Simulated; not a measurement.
# GaP (zinc blende): energy and pressure against volume

Aim: for GaP (zinc blende), map energy and pressure against volume; the runs are single point and phonons.

Computed with an electronic-structure code (DFT PBE, scalar-relativistic, plane waves, PAW, unless a step's input says otherwise).

**What was measured.**

From “Stacking defects in GaP nanowires: Electronic structure and optical properties”, 2018, arxiv:1810.01194, for a bulk crystal of GaP at 10 K: band gap 2.34 eV (indirect).

The runs below are set against these values where they give the same quantity.

### 1 The structure to begin with

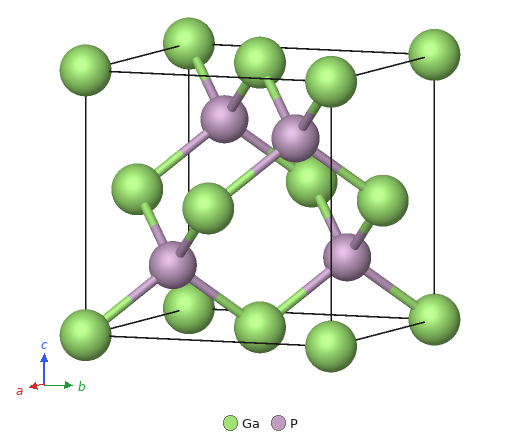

The starting structure, seen slightly off an axis (gallium green, phosphorus pink). Atoms on the faces are drawn again on the opposite ones. The cell drawn here is the conventional one.

Coordinates:

```
Ga P
1.0
     0.00000    2.76086    2.76086
     2.76086    0.00000    2.76086
     2.76086    2.76086    0.00000
Ga P
1 1
Direct
  0.00000 0.00000 0.00000
  0.25000 0.25000 0.25000
```

### 2 Volume × 1.04

The input, input.yaml:

```yaml
crystal:
  lattice:
    - [0.0, 2.7608593754, 2.7608593754]
    - [2.7608593754, 0.0, 2.7608593754]
    - [2.7608593754, 2.7608593754, 0.0]
  atoms:
    - { symbol: Ga, position: [0.0, 0.0, 0.0] }
    - { symbol: P, position: [0.25, 0.25, 0.25] }
scf:
  occupations: { method: fixed }
output:
  forces: true
  stress: true
  eigenvalues: true
  write_density: true
  write_potential: true
  elf: true
  volumetric_format: npy
hamiltonian:
  xc: pbe
basis:
  ecutwfc: 500
kpoints:
  mp_grid: { grid: [10, 10, 10] }
```

Command:

```sh
> dft run input.yaml --threads 4 --pin off --max-ram 10240MiB --backend cpu --events-out ev --progress --plain --runs-dir out
```

The log of the run, cut to the lines that bear on the results:

```text
Warning: RAYON_NUM_THREADS=4 ignored (pool sized by the plan → 4); use --threads N
[...]
Pseudopotentials: kind: paw
Pseudopotential: Ga, paw, valence charge 13, recommended cutoff 420 eV (normal), Ga.paw
Pseudopotential: P, paw, valence charge 5, recommended cutoff 420 eV (normal), P.paw
Functional definition: PBE
[...]
Crystal: 2 atoms, lattice volume = 42.088 Å³
Basis set: ecut = 500 eV, 1067 PW (Γ), exchange–correlation on 60×60×60 points (8 copies of the dense FFT grid, shifted against one another)
Bands: 13, of which v1, the nominal top of the filled ones, is band 9 counted from 1 (8 counted from 0)
Symmetry: 24 space group operations
Space group: F-43m (ITA 216), of the structure as read, at distance tolerance 3.5e-5 Å
k-points: 47 of 1000 (time reversal used)
[...]
SCF iter   1: F=—  HF=-4539.561332 eV  |F-HF|=—  |Δ(HF+E_count)|=         —  Δρ=1.68e-3  dr2=1.63e-3  ethr=1.77e-3  ⟨swp⟩=5.0  Hψ=3249  notcnv=0  defer=84
[...]
SCF iter   6: F=-4539.560465 eV  HF=-4539.560465 eV  |F-HF|=2.57e-9  |Δ(HF+E_count)|=   3.64e-7  Δρ=9.65e-6  dr2=2.02e-8  ethr=5.56e-10  ⟨swp⟩=13.2  Hψ=5373  notcnv=0
[...]
SCF converged after 6 iterations
Free energy (F): -4539.560465 eV
[...]
E sigma→0 (E₀):  -4539.560465 eV
Fermi energy:    6.601648 eV
[...]
--- Forces (eV/Å), atoms counted from 1 ---
  atom   1  Ga     0.00000000    -0.00000000     0.00000000
  atom   2  P     -0.00000000     0.00000000    -0.00000000
[...]
--- Stress (GPa, compression-positive) ---
       -0.639718      -0.000000       0.000000
       -0.000000      -0.639718       0.000000
       -0.000000       0.000000      -0.639718
  P = ⅓ Tr σ = -0.6397 GPa (-6.397 kbar)
--- Band table (eV; the first three rows and the last of 47) ---
  k-point 0: bands = ["-7.8718", "-7.8718", "-7.8718", "-7.7836", "-7.7836", "-5.6037", "6.6016", "6.6016", "6.6016", "8.1117", "10.4961", "10.4961", "10.4961"]
[...]
```

It took 1.1 s on 4 threads of Arm Neoverse V2, shared host; peak memory 0.36 GiB.

Axes a, b and c in the maps are those of this run's conventional cell (a, b, c = 5.522, 5.522, 5.522 Å).

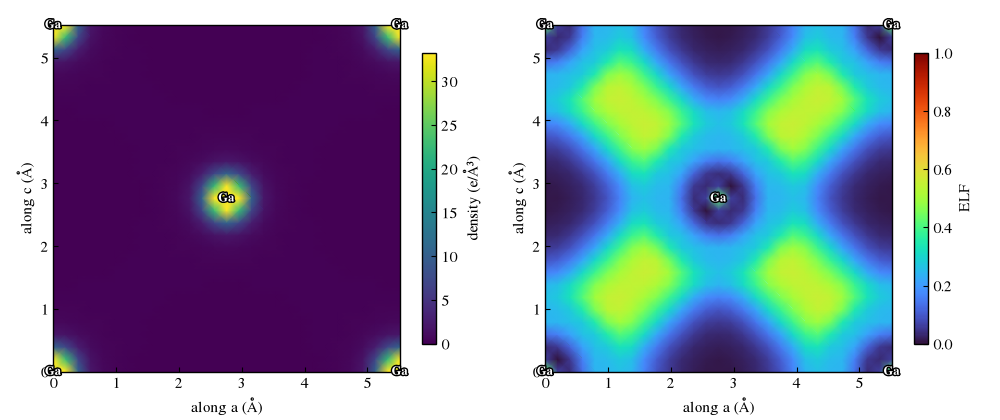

Density (left) and ELF (right) in a lattice plane of the grid's cell (edges 5.52 and 5.52 Å, at 0.000 of the third edge), which holds Ga. Only atoms in the plane are labelled; the density scale stops at 33.25 e/Å³. Both are smooth fields of the valence electrons: close to the nuclei they are not physical.

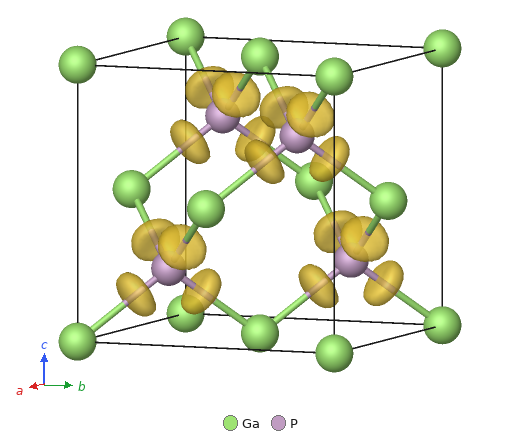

Surface of ELF = 0.85, drawn in one cell.

Maxima of ELF outside the ion cores: 0.91 on the P–Ga line, 0.9 Å from P.

### 3 Volume × 1.0

The input, input.yaml:

```yaml
crystal:
  lattice:
    - [0.0, 2.725, 2.725]
    - [2.725, 0.0, 2.725]
    - [2.725, 2.725, 0.0]
  atoms:
    - { symbol: Ga, position: [0.0, 0.0, 0.0] }
    - { symbol: P, position: [0.25, 0.25, 0.25] }
scf:
  occupations: { method: fixed }
output:
  forces: true
  stress: true
  eigenvalues: true
hamiltonian:
  xc: pbe
basis:
  ecutwfc: 500
kpoints:
  mp_grid: { grid: [10, 10, 10] }
```

Command:

```sh
> dft run input.yaml --threads 4 --pin off --max-ram 10240MiB --backend cpu --events-out ev --progress --plain --runs-dir out
```

The log of the run, cut to the lines that bear on the results:

```text
[...]
SCF converged after 6 iterations
Free energy (F): -4539.551490 eV
[...]
E sigma→0 (E₀):  -4539.551490 eV
Fermi energy:    7.087383 eV
[...]
--- Forces (eV/Å), atoms counted from 1 ---
  atom   1  Ga     0.00000000    -0.00000000     0.00000000
  atom   2  P     -0.00000000     0.00000000     0.00000000
[...]
--- Stress (GPa, compression-positive) ---
        2.528724      -0.000000      -0.000000
       -0.000000       2.528724       0.000000
       -0.000000       0.000000       2.528724
  P = ⅓ Tr σ = 2.5287 GPa (25.287 kbar)
--- Band table (eV; the first three rows and the last of 47) ---
  k-point 0: bands = ["-7.4456", "-7.4456", "-7.4456", "-7.3459", "-7.3459", "-5.4062", "7.0874", "7.0874", "7.0874", "8.9188", "10.9737", "10.9737", "10.9737"]
[...]
```

Wall time 0.77 s (4 threads of Arm Neoverse V2, shared host); peak memory 0.34 GiB.

### 4 Volume × 0.96

Changes to input.yaml since step 3:

```diff
@@ -2,5 +2,5 @@
   lattice:
-    - [0.0, 2.725, 2.725]
-    - [2.725, 0.0, 2.725]
-    - [2.725, 2.725, 0.0]
+    - [0.0, 2.688171161, 2.688171161]
+    - [2.688171161, 0.0, 2.688171161]
+    - [2.688171161, 2.688171161, 0.0]
   atoms:
```

Command:

```sh
> dft run input.yaml --threads 4 --pin off --max-ram 10240MiB --backend cpu --events-out ev --progress --plain --runs-dir out
```

The log of the run, cut to the lines that bear on the results:

```text
Warning: RAYON_NUM_THREADS=4 ignored (pool sized by the plan → 4); use --threads N
[...]
Pseudopotentials: kind: paw
Pseudopotential: Ga, paw, valence charge 13, recommended cutoff 420 eV (normal), Ga.paw
Pseudopotential: P, paw, valence charge 5, recommended cutoff 420 eV (normal), P.paw
Functional definition: PBE
[...]
Crystal: 2 atoms, lattice volume = 38.851 Å³
Basis set: ecut = 500 eV, 965 PW (Γ), exchange–correlation on 60×60×60 points (8 copies of the dense FFT grid, shifted against one another)
Bands: 13, of which v1, the nominal top of the filled ones, is band 9 counted from 1 (8 counted from 0)
Symmetry: 24 space group operations
Space group: F-43m (ITA 216), of the structure as read, at distance tolerance 3.4e-5 Å
k-points: 47 of 1000 (time reversal used)
[...]
SCF iter   1: F=—  HF=-4539.507960 eV  |F-HF|=—  |Δ(HF+E_count)|=         —  Δρ=1.67e-3  dr2=1.37e-3  ethr=1.77e-3  ⟨swp⟩=5.0  Hψ=3267  notcnv=0  defer=87
[...]
SCF iter   6: F=-4539.506818 eV  HF=-4539.506818 eV  |F-HF|=2.47e-8  |Δ(HF+E_count)|=   4.78e-7  Δρ=8.19e-6  dr2=1.71e-8  ethr=5.56e-10  ⟨swp⟩=9.3  Hψ=3909  notcnv=0
[...]
SCF converged after 6 iterations
Free energy (F): -4539.506818 eV
[...]
E sigma→0 (E₀):  -4539.506818 eV
Fermi energy:    7.615460 eV
[...]
--- Forces (eV/Å), atoms counted from 1 ---
  atom   1  Ga     0.00000000    -0.00000000     0.00000000
  atom   2  P     -0.00000000     0.00000000    -0.00000000
[...]
--- Stress (GPa, compression-positive) ---
        6.453030      -0.000000       0.000000
        0.000000       6.453030       0.000000
       -0.000000       0.000000       6.453030
  P = ⅓ Tr σ = 6.4530 GPa (64.530 kbar)
--- Band table (eV; the first three rows and the last of 47) ---
  k-point 0: bands = ["-6.9923", "-6.9923", "-6.9923", "-6.8793", "-6.8793", "-5.1935", "7.6155", "7.6155", "7.6155", "9.7875", "11.4874", "11.4874", "11.4874"]
[...]
```

Run time: 0.79 s. Hardware: 4 threads of Arm Neoverse V2, shared host; peak memory 0.34 GiB.

### 5 Volume × 0.92

The input, input.yaml:

```yaml
crystal:
  lattice:
    - [0.0, 2.6503045514, 2.6503045514]
    - [2.6503045514, 0.0, 2.6503045514]
    - [2.6503045514, 2.6503045514, 0.0]
  atoms:
    - { symbol: Ga, position: [0.0, 0.0, 0.0] }
    - { symbol: P, position: [0.25, 0.25, 0.25] }
scf:
  occupations: { method: fixed }
output:
  forces: true
  stress: true
  eigenvalues: true
  write_density: true
  write_potential: true
  elf: true
  volumetric_format: npy
hamiltonian:
  xc: pbe
basis:
  ecutwfc: 500
kpoints:
  mp_grid: { grid: [10, 10, 10] }
```

Command:

```sh
> dft run input.yaml --threads 4 --pin off --max-ram 10240MiB --backend cpu --events-out ev --progress --plain --runs-dir out
```

The log of the run, cut to the lines that bear on the results:

```text
Warning: RAYON_NUM_THREADS=4 ignored (pool sized by the plan → 4); use --threads N
[...]
Pseudopotentials: kind: paw
Pseudopotential: Ga, paw, valence charge 13, recommended cutoff 420 eV (normal), Ga.paw
Pseudopotential: P, paw, valence charge 5, recommended cutoff 420 eV (normal), P.paw
Functional definition: PBE
[...]
Crystal: 2 atoms, lattice volume = 37.232 Å³
Basis set: ecut = 500 eV, 941 PW (Γ), exchange–correlation on 60×60×60 points (8 copies of the dense FFT grid, shifted against one another)
Bands: 13, of which v1, the nominal top of the filled ones, is band 9 counted from 1 (8 counted from 0)
Symmetry: 24 space group operations
Space group: F-43m (ITA 216), of the structure as read, at distance tolerance 3.3e-5 Å
k-points: 47 of 1000 (time reversal used)
[...]
SCF iter   1: F=—  HF=-4539.419212 eV  |F-HF|=—  |Δ(HF+E_count)|=         —  Δρ=1.63e-3  dr2=1.23e-3  ethr=1.77e-3  ⟨swp⟩=5.0  Hψ=3273  notcnv=0  defer=87
[...]
SCF iter   6: F=-4539.417952 eV  HF=-4539.417952 eV  |F-HF|=2.43e-8  |Δ(HF+E_count)|=   5.20e-7  Δρ=1.54e-5  dr2=4.73e-8  ethr=5.56e-10  ⟨swp⟩=13.5  Hψ=5258  notcnv=0
[...]
SCF converged after 6 iterations
Free energy (F): -4539.417952 eV
[...]
E sigma→0 (E₀):  -4539.417952 eV
Fermi energy:    8.191540 eV
[...]
--- Forces (eV/Å), atoms counted from 1 ---
  atom   1  Ga     0.00000000    -0.00000000    -0.00000000
  atom   2  P     -0.00000000     0.00000000    -0.00000000
[...]
--- Stress (GPa, compression-positive) ---
       11.310651      -0.000000      -0.000000
        0.000000      11.310651       0.000000
       -0.000000       0.000000      11.310651
  P = ⅓ Tr σ = 11.3107 GPa (113.107 kbar)
--- Band table (eV; the first three rows and the last of 47) ---
  k-point 0: bands = ["-6.5097", "-6.5097", "-6.5097", "-6.3814", "-6.3814", "-4.9634", "8.1915", "8.1915", "8.1915", "10.7241", "12.0413", "12.0413", "12.0413"]
[...]
```

Run time: 0.98 s. Hardware: 4 threads of Arm Neoverse V2, shared host; peak memory 0.35 GiB.

Axes a, b and c in the maps are those of this run's conventional cell (a, b, c = 5.301, 5.301, 5.301 Å).

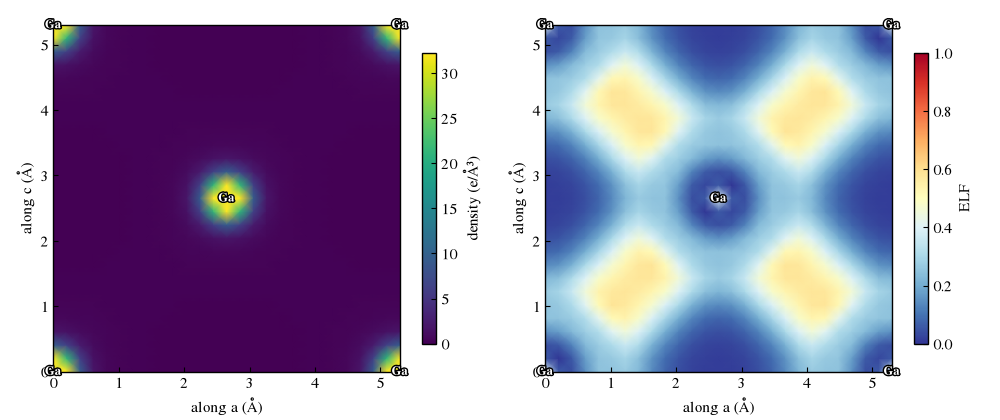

Density (left) and ELF (right) in a lattice plane of the grid's cell (edges 5.30 and 5.30 Å, at 0.000 of the third edge), which holds Ga. Only atoms in the plane are labelled; the density scale stops at 32.24 e/Å³. Both are smooth fields of the valence electrons: close to the nuclei they are not physical.

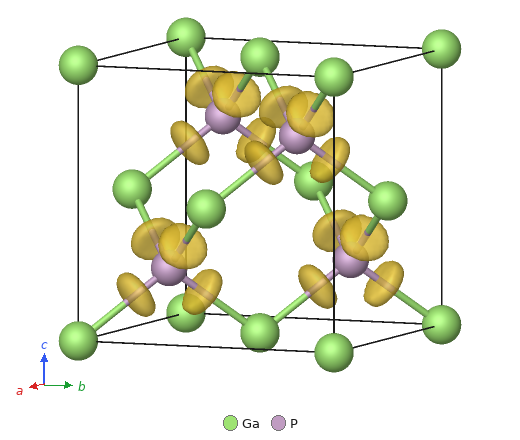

Surface of ELF = 0.85, drawn in one cell.

Maxima of ELF outside the ion cores: 0.91 on the P–Ga line, 0.9 Å from P.

### 6 Volume × 0.88

The input, input.yaml:

```yaml
crystal:
  lattice:
    - [0.0, 2.6113238221, 2.6113238221]
    - [2.6113238221, 0.0, 2.6113238221]
    - [2.6113238221, 2.6113238221, 0.0]
  atoms:
    - { symbol: Ga, position: [0.0, 0.0, 0.0] }
    - { symbol: P, position: [0.25, 0.25, 0.25] }
scf:
  occupations: { method: fixed }
output:
  forces: true
  stress: true
  eigenvalues: true
hamiltonian:
  xc: pbe
basis:
  ecutwfc: 500
kpoints:
  mp_grid: { grid: [10, 10, 10] }
```

Command:

```sh
> dft run input.yaml --threads 4 --pin off --max-ram 10240MiB --backend cpu --events-out ev --progress --plain --runs-dir out
```

The log of the run, cut to the lines that bear on the results:

```text
[...]
SCF converged after 6 iterations
Free energy (F): -4539.274365 eV
[...]
E sigma→0 (E₀):  -4539.274365 eV
Fermi energy:    8.822409 eV
[...]
--- Forces (eV/Å), atoms counted from 1 ---
  atom   1  Ga     0.00000000    -0.00000000     0.00000000
  atom   2  P     -0.00000000     0.00000000     0.00000000
[...]
--- Stress (GPa, compression-positive) ---
       17.327036      -0.000000      -0.000000
        0.000000      17.327036       0.000000
       -0.000000       0.000000      17.327036
  P = ⅓ Tr σ = 17.3270 GPa (173.270 kbar)
--- Band table (eV; the first three rows and the last of 47) ---
  k-point 0: bands = ["-5.9945", "-5.9945", "-5.9945", "-5.8485", "-5.8485", "-4.7132", "8.8224", "8.8224", "8.8224", "11.7356", "12.6409", "12.6409", "12.6409"]
[...]
```

It took 0.73 s on 4 threads of Arm Neoverse V2, shared host; peak memory 0.32 GiB.

### 7 Volume × 0.84

Changes to input.yaml since step 6:

```diff
@@ -2,5 +2,5 @@
   lattice:
-    - [0.0, 2.6113238221, 2.6113238221]
-    - [2.6113238221, 0.0, 2.6113238221]
-    - [2.6113238221, 2.6113238221, 0.0]
+    - [0.0, 2.5711432193, 2.5711432193]
+    - [2.5711432193, 0.0, 2.5711432193]
+    - [2.5711432193, 2.5711432193, 0.0]
   atoms:
```

Command:

```sh
> dft run input.yaml --threads 4 --pin off --max-ram 10240MiB --backend cpu --events-out ev --progress --plain --runs-dir out
```

The log of the run, cut to the lines that bear on the results:

```text
Warning: RAYON_NUM_THREADS=4 ignored (pool sized by the plan → 4); use --threads N
[...]
Pseudopotentials: kind: paw
Pseudopotential: Ga, paw, valence charge 13, recommended cutoff 420 eV (normal), Ga.paw
Pseudopotential: P, paw, valence charge 5, recommended cutoff 420 eV (normal), P.paw
Functional definition: PBE
[...]
Crystal: 2 atoms, lattice volume = 33.995 Å³
Basis set: ecut = 500 eV, 869 PW (Γ), exchange–correlation on 54×54×54 points (8 copies of the dense FFT grid, shifted against one another)
Bands: 13, of which v1, the nominal top of the filled ones, is band 9 counted from 1 (8 counted from 0)
Symmetry: 24 space group operations
Space group: F-43m (ITA 216), of the structure as read, at distance tolerance 3.2e-5 Å
k-points: 47 of 1000 (time reversal used)
[...]
SCF iter   1: F=—  HF=-4539.063631 eV  |F-HF|=—  |Δ(HF+E_count)|=         —  Δρ=1.38e-3  dr2=7.27e-4  ethr=1.77e-3  ⟨swp⟩=5.2  Hψ=3303  notcnv=0  defer=88
[...]
SCF iter   6: F=-4539.062947 eV  HF=-4539.062947 eV  |F-HF|=5.66e-10  |Δ(HF+E_count)|=   1.28e-7  Δρ=7.77e-6  dr2=8.93e-9  ethr=4.83e-10  ⟨swp⟩=7.7  Hψ=4053  notcnv=0
[...]
SCF converged after 6 iterations
Free energy (F): -4539.062947 eV
[...]
E sigma→0 (E₀):  -4539.062947 eV
Fermi energy:    9.516123 eV
[...]
--- Forces (eV/Å), atoms counted from 1 ---
  atom   1  Ga     0.00000000    -0.00000000     0.00000000
  atom   2  P     -0.00000000     0.00000000     0.00000000
[...]
--- Stress (GPa, compression-positive) ---
       24.792280      -0.000000       0.000000
        0.000000      24.792280       0.000000
       -0.000000       0.000000      24.792280
  P = ⅓ Tr σ = 24.7923 GPa (247.923 kbar)
--- Band table (eV; the first three rows and the last of 47) ---
  k-point 0: bands = ["-5.4435", "-5.4435", "-5.4435", "-5.2771", "-5.2771", "-4.4400", "9.5161", "9.5161", "9.5161", "12.8301", "13.2921", "13.2921", "13.2921"]
[...]
```

It took 0.73 s on 4 threads of Arm Neoverse V2, shared host; peak memory 0.32 GiB.

(Continued in part 2 of 2.)
